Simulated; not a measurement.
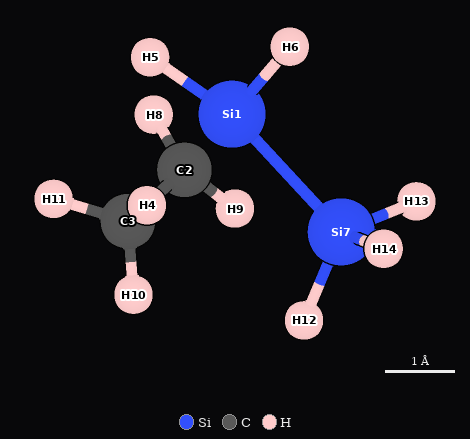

*The starting structure (ball-and-stick view, seen at a tilt; atoms are numbered from 1 in the order of the input).*

Bond lengths as drawn: C–C 1.47 Å, C–H 1.07 to 1.13 Å, H–Si 1.45 to 1.52 Å and Si–Si 2.33 Å.

## C₂H₁₀Si₂: geometry relaxation (part 1 of 2)

C₂H₁₀Si₂, computed with RKS PBE0-D4/def2-TZVP.

The geometry is a transition state displaced along its imaginary mode. The reaction was set up to form Si1–H4 and to break Si1–C2 and C3–H4 (atoms counted from 1 in the order of the input); sticks are drawn by distance alone. Figures and captions count atoms from 1; the log counts them from 0 in places.

**The input**
```yaml
crystal:
  periodic: [false, false, false]
  atoms:
    - {symbol: Si, position_ang: [-0.285347, 0.322220, 1.164776]}
    - {symbol: C, position_ang: [0.068959, -1.375394, -0.049557]}
    - {symbol: C, position_ang: [1.349385, -0.658392, -0.181735]}
    - {symbol: H, position_ang: [1.340885, 0.340476, 0.339271]}
    - {symbol: H, position_ang: [0.443160, -0.454209, 2.154431]}
    - {symbol: H, position_ang: [-1.137025, 1.121616, 2.131774]}
    - {symbol: Si, position_ang: [-1.098908, 1.332104, -0.774596]}
    - {symbol: H, position_ang: [0.006135, -2.268658, 0.574041]}
    - {symbol: H, position_ang: [-0.549700, -1.444673, -0.931504]}
    - {symbol: H, position_ang: [1.647250, -0.388668, -1.174724]}
    - {symbol: H, position_ang: [2.201050, -1.139287, 0.379661]}
    - {symbol: H, position_ang: [-0.323394, 0.963241, -1.994477]}
    - {symbol: H, position_ang: [-2.498701, 0.838563, -0.963876]}
    - {symbol: H, position_ang: [-1.163848, 2.811061, -0.673385]}
basis:
  gaussian: {orbitals: def2-TZVP}
hamiltonian: {xc: pbe0, dispersion: d4}
relax: {f_tol: 0.005, max_steps: 200}
```

Hardware: 8 threads of Intel Xeon, 31 GiB of memory available, shared host.

Launched with:
```bash
dft run in.yaml --threads 8 --pin off --events-out ev --progress --plain --max-ram 19148MiB
```

**The program's output**
```
Functional definition: PBE0
  name "PBE0"
  cite "Adamo & Barone, J. Chem. Phys. 110, 6158 (1999) doi:10.1063/1.478522"
  cite "Perdew, Burke & Ernzerhof, Phys. Rev. Lett. 77, 3865 (1996) doi:10.1103/PhysRevLett.77.3865"
  parent pbe
  parameter a = 0.25
  parameter kappa = 0.804
  parameter beta = 0.06672455060314922
  exchange = (1 - a)*pbe_x(kappa = kappa, mu = beta*pi^2/3) + a*exact_x
  correlation = pbe_c(beta = beta)
1336 factors; their error is unknown
mean field evaluation 1: about -17972.6888 eV, gradient 5.9e1 eV
mean field evaluation 2: about -17958.3517 eV, gradient 8.8e1 eV
mean field evaluation 4: about -17981.0491 eV, gradient 5.1e0 eV
mean field evaluation 8: about -17981.1241 eV, gradient 6.1e-2 eV
mean field evaluation 16: about -17981.1784 eV, gradient 1.4e-4 eV
mean field -17981.17837519 eV, -660.7961172077 hartree, gradient 2.3e-5 eV, S^2 0.000000; 0 other end points of the search recorded, 0 dependent functions left out
the calculation of the forces begins
reference -17981.17841153 eV, -660.7961185433 hartree; 25, 25 occupied and 171, 171 virtual orbitals, 1336 factors
relax step   1: F+E_penalty+E_count = -17981.45100831 eV  Δ(F+E_penalty+E_count) = +0.000e0 eV  max|allowed force component| = 1.691e0 eV/Å  Δτ_max = 0.0000 Å  (28 SCF iters, accepted)
these checks for a lower state are left out or cut short: starts, cluster_reference, orbital_swaps, neighbouring_geometries, increment
1336 factors; their error is unknown
mean field -17981.81537154 eV, -660.8195263918 hartree, gradient 5.0e-6 eV, S^2 0.000000; 0 other end points of the search recorded, 0 dependent functions left out
[... from here on the field's lines of each further geometry are left out, up to the last ...]
relax step   2: F+E_penalty+E_count = -17982.08737166 eV  Δ(F+E_penalty+E_count) = -6.364e-1 eV  max|allowed force component| = 1.241e0 eV/Å  Δτ_max = 0.1922 Å  (30 SCF iters, accepted)
relax step   3: F+E_penalty+E_count = -17982.62570565 eV  Δ(F+E_penalty+E_count) = -5.383e-1 eV  max|allowed force component| = 1.386e0 eV/Å  Δτ_max = 0.1953 Å  (29 SCF iters, accepted)
relax step   4: F+E_penalty+E_count = -17983.06207045 eV  Δ(F+E_penalty+E_count) = -4.364e-1 eV  max|allowed force component| = 1.047e0 eV/Å  Δτ_max = 0.1951 Å  (30 SCF iters, accepted)
relax step   5: F+E_penalty+E_count = -17983.45199007 eV  Δ(F+E_penalty+E_count) = -3.899e-1 eV  max|allowed force component| = 6.277e-1 eV/Å  Δτ_max = 0.1971 Å  (29 SCF iters, accepted)
relax step   6: F+E_penalty+E_count = -17983.75821363 eV  Δ(F+E_penalty+E_count) = -3.062e-1 eV  max|allowed force component| = 4.308e-1 eV/Å  Δτ_max = 0.1950 Å  (29 SCF iters, accepted)
relax step   7: F+E_penalty+E_count = -17983.98576618 eV  Δ(F+E_penalty+E_count) = -2.276e-1 eV  max|allowed force component| = 4.561e-1 eV/Å  Δτ_max = 0.2000 Å  (29 SCF iters, accepted)
relax step   8: F+E_penalty+E_count = -17984.14030692 eV  Δ(F+E_penalty+E_count) = -1.545e-1 eV  max|allowed force component| = 2.704e-1 eV/Å  Δτ_max = 0.1978 Å  (27 SCF iters, accepted)
relax step   9: F+E_penalty+E_count = -17984.23774350 eV  Δ(F+E_penalty+E_count) = -9.744e-2 eV  max|allowed force component| = 3.005e-1 eV/Å  Δτ_max = 0.1950 Å  (27 SCF iters, accepted)
relax step  10: F+E_penalty+E_count = -17984.26924132 eV  Δ(F+E_penalty+E_count) = -3.150e-2 eV  max|allowed force component| = 1.487e-1 eV/Å  Δτ_max = 0.1999 Å  (27 SCF iters, accepted)
relax step  11: F+E_penalty+E_count = -17984.29064196 eV  Δ(F+E_penalty+E_count) = -2.140e-2 eV  max|allowed force component| = 4.537e-1 eV/Å  Δτ_max = 0.1950 Å  (27 SCF iters, accepted)
relax step  12: F+E_penalty+E_count = -17984.33105868 eV  Δ(F+E_penalty+E_count) = -4.042e-2 eV  max|allowed force component| = 2.372e-1 eV/Å  Δτ_max = 0.2000 Å  (27 SCF iters, accepted)
relax step  13: F+E_penalty+E_count = -17984.36090199 eV  Δ(F+E_penalty+E_count) = -2.984e-2 eV  max|allowed force component| = 1.228e-1 eV/Å  Δτ_max = 0.2000 Å  (27 SCF iters, accepted)
relax step  14: F+E_penalty+E_count = -17984.37882937 eV  Δ(F+E_penalty+E_count) = -1.793e-2 eV  max|allowed force component| = 8.643e-2 eV/Å  Δτ_max = 0.2000 Å  (27 SCF iters, accepted)
relax step  15: F+E_penalty+E_count = -17984.37421427 eV  Δ(F+E_penalty+E_count) = +4.615e-3 eV  max|allowed force component| = 4.557e-1 eV/Å  Δτ_max = 0.1950 Å  (27 SCF iters, rejected (line search))
relax step  16: F+E_penalty+E_count = -17984.38829132 eV  Δ(F+E_penalty+E_count) = -9.462e-3 eV  max|allowed force component| = 4.768e-2 eV/Å  Δτ_max = 0.0975 Å  (27 SCF iters, accepted)
relax step  17: F+E_penalty+E_count = -17984.39257269 eV  Δ(F+E_penalty+E_count) = -4.281e-3 eV  max|allowed force component| = 1.000e-1 eV/Å  Δτ_max = 0.0973 Å  (27 SCF iters, accepted)
relax step  18: F+E_penalty+E_count = -17984.39443298 eV  Δ(F+E_penalty+E_count) = -1.860e-3 eV  max|allowed force component| = 1.083e-1 eV/Å  Δτ_max = 0.1084 Å  (27 SCF iters, accepted)
relax step  19: F+E_penalty+E_count = -17984.39592457 eV  Δ(F+E_penalty+E_count) = -1.492e-3 eV  max|allowed force component| = 1.037e-1 eV/Å  Δτ_max = 0.0536 Å  (28 SCF iters, accepted)
relax step  20: F+E_penalty+E_count = -17984.39853522 eV  Δ(F+E_penalty+E_count) = -2.611e-3 eV  max|allowed force component| = 1.614e-2 eV/Å  Δτ_max = 0.0548 Å  (28 SCF iters, accepted)
relax step  21: F+E_penalty+E_count = -17984.39605211 eV  Δ(F+E_penalty+E_count) = +2.483e-3 eV  max|allowed force component| = 1.598e-1 eV/Å  Δτ_max = 0.0530 Å  (29 SCF iters, rejected (line search))
relax step  22: F+E_penalty+E_count = -17984.39901161 eV  Δ(F+E_penalty+E_count) = -4.764e-4 eV  max|allowed force component| = 6.770e-3 eV/Å  Δτ_max = 0.0265 Å  (30 SCF iters, accepted)
relax step  23: F+E_penalty+E_count = -17984.40000684 eV  Δ(F+E_penalty+E_count) = -9.952e-4 eV  max|allowed force component| = 3.776e-2 eV/Å  Δτ_max = 0.0974 Å  (28 SCF iters, accepted)
relax step  24: F+E_penalty+E_count = -17984.40034018 eV  Δ(F+E_penalty+E_count) = -3.333e-4 eV  max|allowed force component| = 3.132e-2 eV/Å  Δτ_max = 0.0410 Å  (29 SCF iters, accepted)
relax step  25: F+E_penalty+E_count = -17984.40054232 eV  Δ(F+E_penalty+E_count) = -2.021e-4 eV  max|allowed force component| = 2.168e-2 eV/Å  Δτ_max = 0.0474 Å  (29 SCF iters, accepted)
relax step  26: F+E_penalty+E_count = -17984.40063125 eV  Δ(F+E_penalty+E_count) = -8.894e-5 eV  max|allowed force component| = 1.703e-2 eV/Å  Δτ_max = 0.0370 Å  (29 SCF iters, accepted)
relax step  27: F+E_penalty+E_count = -17984.40069589 eV  Δ(F+E_penalty+E_count) = -6.463e-5 eV  max|allowed force component| = 1.113e-2 eV/Å  Δτ_max = 0.0086 Å  (30 SCF iters, accepted)
the calculation of the forces begins
reference -17984.15048006 eV, -660.9053400474 hartree; 25, 25 occupied and 171, 171 virtual orbitals, 1336 factors
relax step  28: F+E_penalty+E_count = -17984.40072262 eV  Δ(F+E_penalty+E_count) = -2.673e-5 eV  max|allowed force component| = 2.735e-3 eV/Å  Δτ_max = 0.0039 Å  (30 SCF iters, accepted)
1336 factors; their error is unknown
mean field evaluation 224: about -17984.1504 eV, gradient 2.2e-4 eV
```

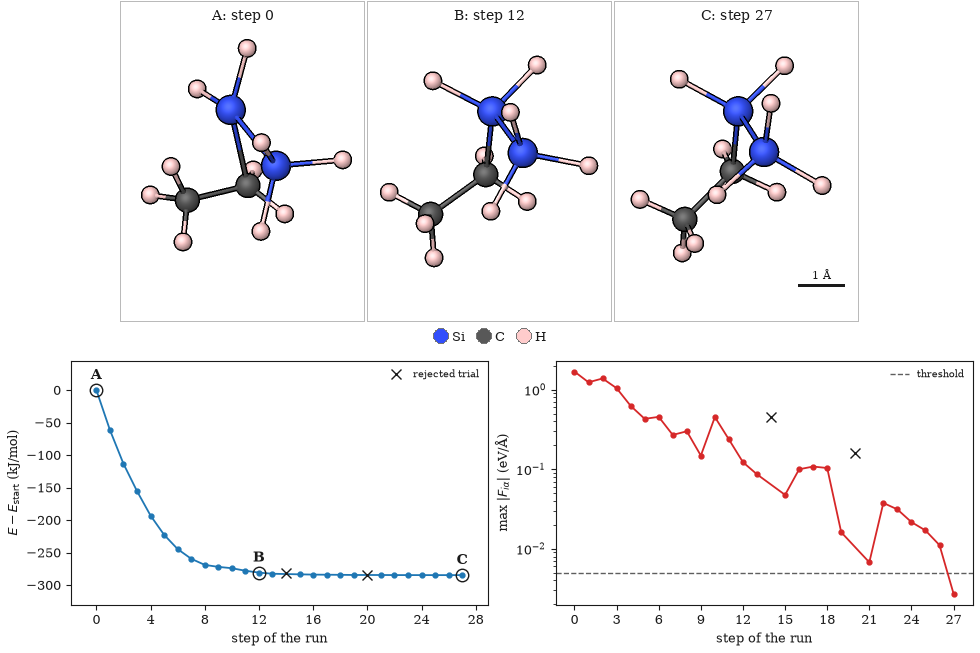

*Frames of the relaxation (ball-and-stick view, seen at a tilt) above the curves, on which the letters mark them (the first geometry is step 0 here and step 1 in the log).*

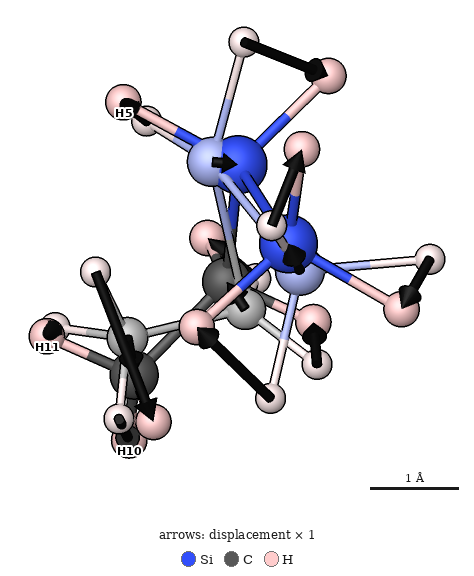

*Start (faint) and end (solid) with the displacements as black arrows, at true length (ball-and-stick view, seen at a tilt). The two geometries are laid on each other by the best rigid fit.*

Over 27 geometry steps the energy falls by 284.6 kJ/mol. The largest force component goes from 1.7 to 0.0027 eV/Å. The line search rejected the trial steps at points 14, 20 (counted from 0) and went back. The largest move after the best rigid fit is that of H4, 1.83 Å. By element the largest moves are H 1.83 Å, C 0.53 Å, Si 0.51 Å. Among the contacts that change: Si1–C2 2.117 → 1.883 Å, C2–C3 1.473 → 1.525 Å, Si1–H5 1.454 → 1.492 Å, C3–H11 1.128 → 1.093 Å. Among the angles that change: H5–Si1–Si7 166.4° → 108.5°, C2–Si1–H6 151.9° → 110.3°, Si1–C2–C3 78.9° → 113.7°. (Atoms are counted from 1 in the order of the input.)

```
mean field -17984.15044163 eV, -660.9053386350 hartree, gradient 7.8e-5 eV, S^2 0.000000; 1 other end points of the search recorded, 0 dependent functions left out
the calculation of the forces begins
reference -17984.15048006 eV, -660.9053400473 hartree; 25, 25 occupied and 171, 171 virtual orbitals, 1336 factors
Total energy: -17984.40076105 eV, -660.9145377039 hartree
Atom 0 at    -0.571443     0.221130     1.056446 Å, force    -0.001550     0.000465    -0.000994 eV/Å
Atom 1 at     0.170885    -1.332207     0.293295 Å, force     0.000169    -0.001630    -0.000795 eV/Å
Atom 2 at     1.459244    -1.078888    -0.482910 Å, force     0.000432     0.000953     0.002569 eV/Å
Atom 3 at     1.297230    -0.393151    -1.318606 Å, force    -0.000430     0.000500    -0.002192 eV/Å
Atom 4 at     0.398157     0.827096     2.015078 Å, force    -0.000301     0.000042    -0.000221 eV/Å
Atom 5 at    -1.808843    -0.116366     1.817144 Å, force     0.000381    -0.000438     0.000737 eV/Å
Atom 6 at    -1.108245     1.818993    -0.569848 Å, force     0.000657     0.002040    -0.001237 eV/Å
Atom 7 at     0.346845    -2.049131     1.102429 Å, force    -0.000355    -0.000695    -0.000526 eV/Å
Atom 8 at    -0.584907    -1.787250    -0.355670 Å, force     0.000392     0.001113     0.000816 eV/Å
Atom 9 at     1.867552    -2.005284    -0.894421 Å, force     0.000430    -0.002735    -0.000430 eV/Å
Atom 10 at     2.228569    -0.635603     0.154682 Å, force    -0.000239     0.001662     0.000136 eV/Å
```

The PBE0-D4/def2-TZVP run behind this (14 atoms in its input) took 33 s on 8 threads of Intel Xeon Platinum 8488C. The machine was shared, and the program was a development build.
